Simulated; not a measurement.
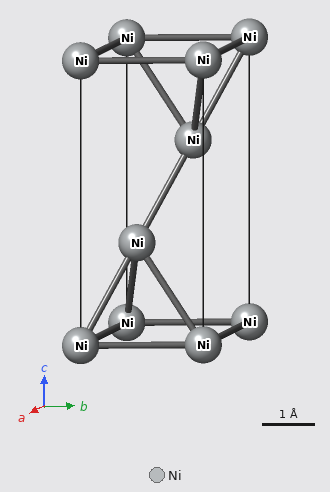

*The input geometry (ball-and-stick view of the reduced cell, seen slightly off an axis).*

# Run report: Ni, single-point calculation

The run: single-point calculation of Ni (Immm, 3 atoms in the cell). Method and program: DFT, LDA, plane waves, PAW, Ueff = 3 eV on Ni d, spin-polarised.

The structure derives from a Materials Project entry. Figures and captions count atoms from 1; the log counts them from 0 in places.

The input
```yaml
crystal:
  lattice:
    - [3.9621890774, -2.8e-09, 0.0005896626]
    - [-3.9e-09, 5.6033815918, 5.25722e-05]
    - [-1.9809016756, 1.21601e-05, 1.2914830907]
  atoms:
    - { symbol: Ni, position: [0.0, 0.0, 0.0], spin: 0.65 }
    - { symbol: Ni, position: [0.3333333333, 0.6666666667, 0.0], spin: 0.65 }
    - { symbol: Ni, position: [0.6666666667, 0.3333333333, 0.0], spin: 0.65 }
basis:
  ecutwfc: 420
  ecutrho_ratio: 8
kpoints:
  mp_grid: { grid: [9, 6, 26] }
hamiltonian:
  xc: lda
  hubbard: { sites: [{ species: Ni, l: d, u_eff: 3.0 }], double_counting: fll }
scf:
  occupations: { method: gaussian, width: 0.1 }
output:
  forces: true
  eigenvalues: true
  stress: true
magnetization:
  spin_polarized: true
```

Run as:
```bash
dft run input.yaml --threads 4 --pin off --max-ram 8192MiB --backend cpu --events-out ev --progress --plain --runs-dir out
```

Output
```
Ni: projections on atomic orbitals take those of the free atom [Ne] 3s2 3p6 3d8 4s2, of charge +0.00 (hamiltonian.pseudopotentials.projection_atoms); the dataset's partial waves leave at most 1.6e-6 of an orbital's norm unspanned inside its sphere
Engine: dft, x86_64-unknown-linux-gnu
Pseudopotentials: kind: paw
Pseudopotential: Ni, paw, valence charge 18, recommended cutoff 420 eV (normal), Ni.paw
Functional definition: SPW92
  exchange = slater_x
  correlation = pw_c
Crystal: 3 atoms, lattice volume = 28.680 Å³
Basis set: ecut = 420 eV, 553 PW (Γ)
Bands: 34, of which v1, the nominal top of the filled ones, is band 27 counted from 1 (26 counted from 0)
Symmetry: 6 space group operations
Space group: P-1 (ITA 2), of the structure as read, at distance tolerance 3.1e-5 Å
Magnetic group: BNS 2.4 (UNI 4), of the structure as read, at distance tolerance 3.1e-5 Å
k-points: 704 of 1404
Non-local potential: Ni, projectors of the file, l = 0: 3, l = 1: 2, l = 2: 3, l = 3: 1
PAW form: soft (Blöchl's): semilocal exchange-correlation on the pseudo side does not see the compensation charge
PAW frozen core: Ni, regenerated for the run's functional, and the local potential with it (the file was generated under x = pbe(κ = 0.804, μ = 0.2195149727645171), c = pbe(β = 0.06672455060314922))
PAW one-centre angular grid: Ni, 590 points (default); XC on 64 Gauss nodes
Initial density: superposition of atomic densities (chi_scale 0.1, normalization cell)
Starting moments: Σ|m| = 1.95 μB on 3 of 3 sites
Initial wavefunctions: pseudopotential atomic-orbital guess
Functional: x = slater, c = lda
iter 1 solved again at ethr=2.26e-4 eV; its pass at ethr=3.10e-3 eV (dr2=1.22e-1 eV) is discarded
SCF iter   1: F=—  HF=-17315.136042 eV  |F-HF|=—  |Δ(HF+E_count)|=         —  Δρ=2.70e-2 (↑2.70e-2 ↓2.27e-2)  dr2=1.21e-1  dr2_m=7.88e-2  M=1.788 μB ∫|m|=1.893 μB  β_m=1.00  ethr=2.26e-4  ⟨swp⟩=1.4  Hψ=214792  notcnv=0
preconditioner: auto → none  [metal: Δε(μ)=0.000 eV  Ē_g=11.205 eV  σ=0.100 eV  W_gap=0.00  n_scr=8 (ndim 8)  ℏωp=38.0 eV  f_vac=0.000  D(μ)=3.95/eV (n_scr^D=56)  sad-step TF]
SCF iter   2: F=—  HF=-17315.363806 eV  |F-HF|=—  |Δ(HF+E_count)|=   2.28e-1  Δρ=1.59e-2 (↑1.59e-2 ↓1.39e-2)  dr2=9.08e-2  dr2_m=2.69e-3  M=1.759 μB ∫|m|=1.945 μB  β_m=1.00  ethr=2.25e-4  ⟨swp⟩=2.5  Hψ=70482  notcnv=0  defer=1
SCF iter   3: F=—  HF=-17315.484245 eV  |F-HF|=—  |Δ(HF+E_count)|=   1.20e-1  Δρ=1.11e-2 (↑8.36e-3 ↓1.11e-2)  dr2=2.48e-2  dr2_m=1.11e-3  M=1.761 μB ∫|m|=1.968 μB  β_m=1.00  ethr=1.68e-4  ⟨swp⟩=2.9  Hψ=97312  notcnv=0  defer=151
SCF iter   4: F=—  HF=-17315.551789 eV  |F-HF|=—  |Δ(HF+E_count)|=   6.75e-2  Δρ=4.48e-3 (↑4.04e-3 ↓4.48e-3)  dr2=1.11e-2  dr2_m=6.46e-4  M=1.756 μB ∫|m|=1.970 μB  β_m=0.30  ethr=4.60e-5  ⟨swp⟩=2.2  Hψ=93326  notcnv=0  defer=887
SCF iter   5: F=—  HF=-17315.588001 eV  |F-HF|=—  |Δ(HF+E_count)|=   3.62e-2  Δρ=3.51e-3 (↑2.16e-3 ↓3.51e-3)  dr2=1.37e-3  dr2_m=1.11e-3  M=1.765 μB ∫|m|=1.983 μB  β_m=1.00  ethr=2.06e-5  ⟨swp⟩=2.6  Hψ=76623  notcnv=0  defer=890
SCF iter   6: F=—  HF=-17315.606697 eV  |F-HF|=—  |Δ(HF+E_count)|=   1.87e-2  Δρ=1.57e-3 (↑6.64e-4 ↓1.57e-3)  dr2=1.71e-4  dr2_m=1.46e-4  M=1.770 μB ∫|m|=1.993 μB  β_m=1.00  ethr=2.55e-6  ⟨swp⟩=2.2  Hψ=75799  notcnv=0  defer=890
SCF iter   7: F=—  HF=-17315.618420 eV  |F-HF|=—  |Δ(HF+E_count)|=   1.17e-2  Δρ=1.57e-3 (↑6.98e-4 ↓1.57e-3)  dr2=2.11e-4  dr2_m=8.52e-5  M=1.774 μB ∫|m|=2.001 μB  β_m=1.00  ethr=3.17e-7  ⟨swp⟩=2.1  Hψ=68574  notcnv=0  defer=892
SCF iter   8: F=—  HF=-17315.625267 eV  |F-HF|=—  |Δ(HF+E_count)|=   6.85e-3  Δρ=1.58e-3 (↑1.12e-3 ↓1.58e-3)  dr2=3.43e-4  dr2_m=5.13e-5  M=1.777 μB ∫|m|=2.006 μB  β_m=1.00  ethr=3.17e-7  ⟨swp⟩=2.0  Hψ=70928  notcnv=0  defer=896
SCF iter   9: F=—  HF=-17315.630596 eV  |F-HF|=—  |Δ(HF+E_count)|=   5.33e-3  Δρ=3.54e-3 (↑3.05e-3 ↓3.54e-3)  dr2=2.34e-3  dr2_m=6.12e-5  M=1.780 μB ∫|m|=2.011 μB  β_m=0.30  ethr=3.17e-7  ⟨swp⟩=2.0  Hψ=82833  notcnv=0  defer=896
Mixer restart at iter 9: flushing history
spin-set hold released at iteration 9 (site moments contracting): the magnetisation degrees of freedom join the quasi-Newton model from the next iteration; the mixer history was flushed
SCF iter  10: F=—  HF=-17315.632402 eV  |F-HF|=—  |Δ(HF+E_count)|=   1.81e-3  Δρ=2.94e-3 (↑1.83e-3 ↓2.94e-3)  dr2=1.00e-3  dr2_m=1.56e-4  M=1.787 μB ∫|m|=2.019 μB  β_m=0.54  ethr=3.17e-7  ⟨swp⟩=2.1  Hψ=84868  notcnv=0  defer=896
SCF iter  11: F=—  HF=-17315.634869 eV  |F-HF|=—  |Δ(HF+E_count)|=   2.47e-3  Δρ=1.94e-3 (↑1.94e-3 ↓1.61e-3)  dr2=1.24e-3  dr2_m=1.07e-4  M=1.789 μB ∫|m|=2.024 μB  β_m=0.60  ethr=3.17e-7  ⟨swp⟩=2.3  Hψ=87633  notcnv=0  defer=896
SCF iter  12: F=—  HF=-17315.635462 eV  |F-HF|=—  |Δ(HF+E_count)|=   5.93e-4  Δρ=9.61e-4 (↑3.68e-4 ↓9.61e-4)  dr2=6.25e-5  dr2_m=1.07e-4  M=1.799 μB ∫|m|=2.038 μB  β_m=0.80  ethr=3.17e-7  ⟨swp⟩=2.1  Hψ=84699  notcnv=0  defer=896
SCF iter  13: F=—  HF=-17315.635532 eV  |F-HF|=—  |Δ(HF+E_count)|=   6.97e-5  Δρ=1.53e-4 (↑1.53e-4 ↓1.44e-4)  dr2=1.49e-6  dr2_m=4.42e-6  M=1.802 μB ∫|m|=2.043 μB  β_m=0.88  ethr=1.16e-7  ⟨swp⟩=2.0  Hψ=67326  notcnv=0  defer=892
SCF iter  14: F=—  HF=-17315.635535 eV  |F-HF|=—  |Δ(HF+E_count)|=   2.89e-6  Δρ=3.64e-5 (↑2.51e-5 ↓3.64e-5)  dr2=2.19e-7  dr2_m=1.20e-7  M=1.803 μB ∫|m|=2.045 μB  β_m=0.94  ethr=2.77e-9  ⟨swp⟩=2.1  Hψ=78445  notcnv=0  defer=892
iter 15 did not close the SCF: its close was put off for a magnetic moment that had not settled (scf_convergence_deferred on its scf_iter line)
SCF iter  15: F=-17315.635535 eV  HF=-17315.635535 eV  |F-HF|=4.54e-8  |Δ(HF+E_count)|=   1.40e-7  Δρ=1.61e-5 (↑8.09e-6 ↓1.61e-5)  dr2=5.33e-8  dr2_m=1.21e-8  M=1.803 μB ∫|m|=2.045 μB  β_m=0.97  ethr=1.85e-10  ⟨swp⟩=8.1  Hψ=214543  notcnv=0
SCF iter  16: F=-17315.635535 eV  HF=-17315.635535 eV  |F-HF|=1.38e-10  |Δ(HF+E_count)|=   9.32e-9  Δρ=3.66e-6 (↑1.42e-6 ↓3.66e-6)  dr2=1.56e-9  dr2_m=8.83e-10  M=1.803 μB ∫|m|=2.045 μB  ethr=9.87e-11  ⟨swp⟩=2.8  Hψ=177071  notcnv=0
SCF 1 converged in 16 iterations: F = -17315.635535 eV  dr2 = 1.56e-9
  greatest PAW one-centre occupation: 1.002 electrons in one spin orbital (limit 2), on the Ni atom at site 2 (counted from 0), in its partial waves of l = 1
```

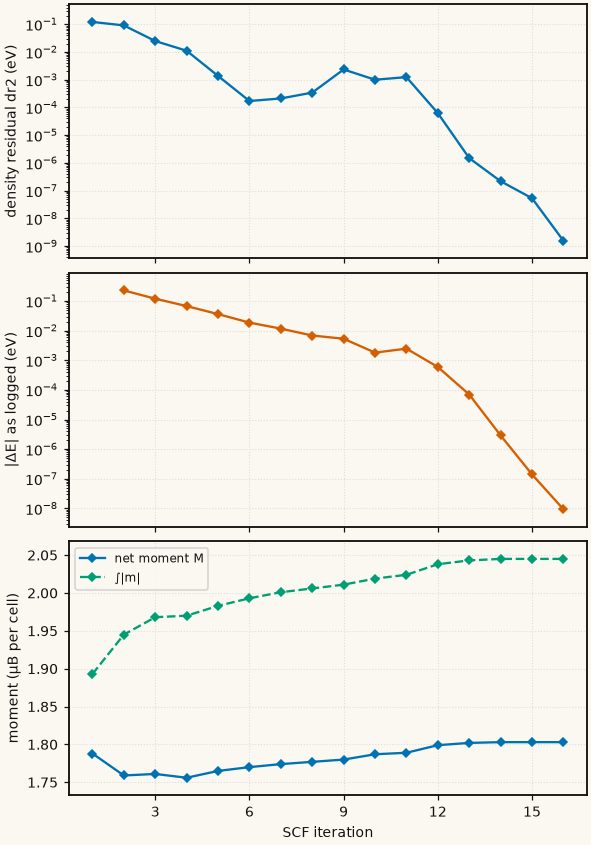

*Convergence of the self-consistent field: density residual dr2, size of the energy change and magnetic moment against the SCF iteration.*

The residual comes down, with one marked jump up, by a factor of about 7, at step 9. The net moment stays at 1.8 μB per cell.

```
SCF converged after 16 iterations
Magnetization: 1.8029 μB (27.9014 up, 26.0986 down)
Absolute magnetization: 2.0474 μB (∫|ρ↑−ρ↓|, with the PAW one-centre terms)
Spin contamination: 0.0263 ħ² per cell (⟨S²⟩ above its minimum at these occupations)
Per-site moments (μB) at R_I (Å): [(0.6381816139431188, 0.9436230192551134), (0.6381816139431188, 0.9436230192551132), (0.6381816139431189, 0.9436230192551132)]
Free energy (F): -17315.635535 eV
Harris-Foulkes:  -17315.635535 eV  (|F-HF|=1.38e-10)
Internal energy: -17315.621250 eV  (E = F + TS)
E sigma→0 (E₀):  -17315.628393 eV
Entropy (-TS):   -0.014285 eV (-4.762 meV/atom)
Fermi energy:    20.293974 eV
--- Per-component energies (eV) ---
  E_band       = -724.274796
  E_kinetic    = 861.731542
  E_local      = -9729.920410  (includes V_loc(G=0)·N_el)
  E_nonlocal   = 1926.459038
  E_hartree    = 4085.561489
  E_xc         = -257.151717
  E_vxc        = -332.967502  (∫ρ·V_xc dr)
  E_hubbard    = 4.067197  (on-site DFT+U / exact-exchange correction)
  E_vhub       = -31.929131  (the Hubbard potential's part of the band-sum identity)
  E_paw        = -4696.511801  (= ΣΔE_a)
  E_vpaw       = -1588.767137  (= ΣTr[D̂ρ^β])
  E_aug_tail   = 0.000243  (compensation charges beyond the density's cutoff)
  E_ewald      = -9511.159194
  E_core_change = 1.302361  (= ΣΔE_core)
  E_smearing   = -0.014285  (= −TS)
  E_closure    = -0.000000  (closes the sum)
  Σ components = -17315.635535   (vs F -17315.635535, Δ=0.00e0)
--- Forces (eV/Å), atoms counted from 1 ---
  atom   1  Ni     0.00000000     0.00000000     0.00000000
  atom   2  Ni     0.00000000     0.00000000     0.00000000
  atom   3  Ni     0.00000000     0.00000000    -0.00000000
  max |Σ_I F_I| component: 1.52e-26 eV/Å
--- Stress (GPa, compression-positive) ---
       20.421378      -7.977124       0.072327
       -7.977121      26.126432      -0.114061
        0.072328      -0.114063       1.692291
  P = ⅓ Tr σ = 16.0800 GPa (160.800 kbar)
--- Band table (eV; the first three rows and the last of 1408) ---
  k-point 0 ↑: bands = ["-81.7305", "-81.6720", "-81.6720", "-42.7520", "-42.7520", "-42.4405", "-42.4158", "-42.4158", "-42.3496", "-42.2921", "-42.2921", "-42.2414", "10.8322", "14.1801", "14.1801", "16.4684", "16.5796", "16.5796", "17.0713", "17.4138", "17.7801", "17.7801", "17.9532", "17.9532", "18.3414", "18.8100", "18.8100", "18.8999", "18.9044", "18.9044", "33.9942", "33.9942", "43.2528", "43.2528"]
  k-point 1 ↑: bands = ["-81.7287", "-81.6713", "-81.6712", "-42.7508", "-42.7507", "-42.4421", "-42.4202", "-42.4197", "-42.3543", "-42.2958", "-42.2953", "-42.2490", "10.9761", "14.2774", "14.2775", "16.4495", "16.5559", "16.5560", "17.0682", "17.4448", "17.4545", "17.4551", "17.9693", "17.9694", "18.3275", "18.8335", "18.8337", "18.9092", "19.2811", "19.2821", "34.0777", "34.0778", "41.6100", "41.6222"]
  k-point 2 ↑: bands = ["-81.7237", "-81.6690", "-81.6690", "-42.7471", "-42.7470", "-42.4467", "-42.4326", "-42.4315", "-42.3681", "-42.3054", "-42.3045", "-42.2705", "11.3986", "14.5456", "14.5457", "16.4007", "16.5006", "16.5009", "16.8932", "16.8941", "17.0489", "17.5357", "18.1189", "18.1190", "18.2912", "18.7984", "18.7988", "18.9457", "20.0046", "20.0052", "34.3295", "34.3297", "39.2138", "39.2262"]
  k-point 703 ↓: bands = ["-80.8939", "-80.8867", "-80.8590", "-42.0237", "-41.8845", "-41.8326", "-41.7491", "-41.7315", "-41.7312", "-41.6428", "-41.5948", "-41.5893", "15.0348", "15.1141", "15.7351", "16.2092", "16.9835", "17.3061", "17.9167", "18.0062", "18.5180", "18.8618", "19.2252", "19.8128", "19.8914", "19.9848", "20.8959", "21.0713", "22.7410", "24.3016", "28.0056", "31.7594", "33.1672", "34.6999"]
Occupation matrices written to [file]
```

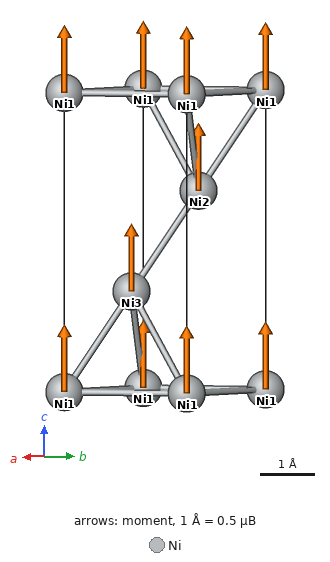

*Magnetic moments of the sites as orange arrows (ball-and-stick view of the reduced cell, seen at an oblique angle; atoms are numbered from 1 in the order of the input); small moments hardly show. The run is collinear, so the axis drawn is arbitrary.*

Site moments: all 3 Ni atoms (0.64 μB). They are counted near the atoms and needn't add up to the moment of the cell.

Key numbers

| quantity | value |
| --- | --- |
| outcome | converged |
| space group (tolerance 0.01 Å) | Immm (71) |
| electrons treated | 54 |
| free energy | −17315.6355 eV |
| Fermi energy | 20.294 eV |
| gap on the k-point mesh | none (metallic) |
| net moment of the cell | 1.80 μB |
| integrated absolute moment | 2.05 μB |
| pressure | 16.08 GPa |
| largest force (length of the vector) | under 0.001 eV/Å |
| hardware | 4 threads of Intel Xeon @ 2.90GHz (Ice Lake), 192 GiB of memory available, shared host |
| wall time | 50 s (CPU time 2.9 min) |
| peak memory | 1.6 GiB |

Notes

Settings chosen away from the usual ones: hamiltonian.hubbard set to {"sites": [{"species": "Ni", "l": "d", "u_eff": 3.0}], "double_counting": "fll"}; basis.ecutrho_ratio set to 8.
